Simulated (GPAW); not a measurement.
```xyz
4
Lattice="3.9800 0.0000 0.0000 -1.9900 3.4468 0.0000 0.0000 0.0000 24.7800" Properties=species:S:1:pos:R:3 pbc="T T T"
Ca    1.9900    1.1489    7.4999
Ca    0.0000    2.2979   10.7600
Ca    1.9900    1.1489   14.0200
Ca    0.0000    2.2979   17.2801
```

Theory: GPAW Kohn-Sham DFT of a periodic cell, WC, PAW data sets made by gpaw-setup for the functional in GPAW.

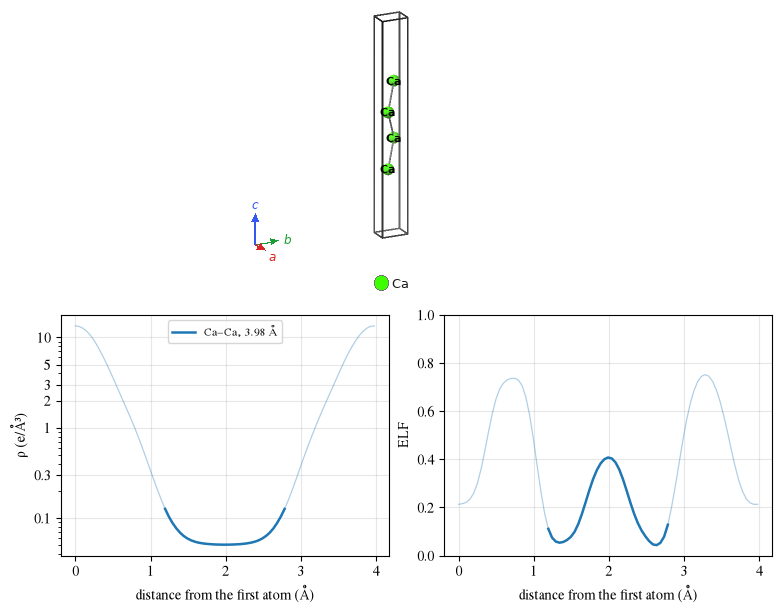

Ca (slab). Valence charge density (pseudo) and ELF along straight lines between neighbouring atoms. Thin, pale parts lie inside the atomic spheres. The structure is drawn too.

Core electrons are frozen (PAW), and the valence fields are smoothed inside the atomic spheres.

> What can be read from the curves?

Ca–Ca (3.98 Å): ρ is about 0.05 e/Å³ halfway; the ELF is about 0.40 at the midpoint; no shared electron pair shows on this line.

Cost: a run of the GPAW calculation behind this (4 atoms in its input) needed 60 s of wall time on one thread of Arm Neoverse V1. The host was shared, so the time is rough.
